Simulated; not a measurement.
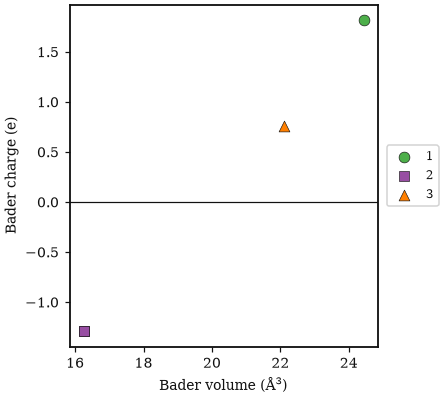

Bader charges of the atoms (positive: electrons lost), against the volumes of their basins.

System: KTaO₂, space group P-4m2 (No. 115), 4 atoms in the cell.

Level of theory: DFT PBE, scalar-relativistic, plane waves, PAW, no spin polarisation, 10×10×8 k mesh, 420 eV cutoff, Gaussian smearing of 0.02 eV.

Q: Which number is which element?

A: 1 is Ta; 2 is O; 3 is K. The Bader charges are Ta +1.82 e, K +0.76 e and O −1.29 e.

The structure is an invented one, so it need not be a known or stable phase. Spin-orbit coupling is left out, which matters for Ta.

The PBE single point behind this (4 atoms in its input) took 3 min on one thread of Intel Xeon at 2.5 GHz (Skylake/Cascade Lake), with a peak memory of 0.6 GiB. The host was shared, so the time is rough. The program was a development build.
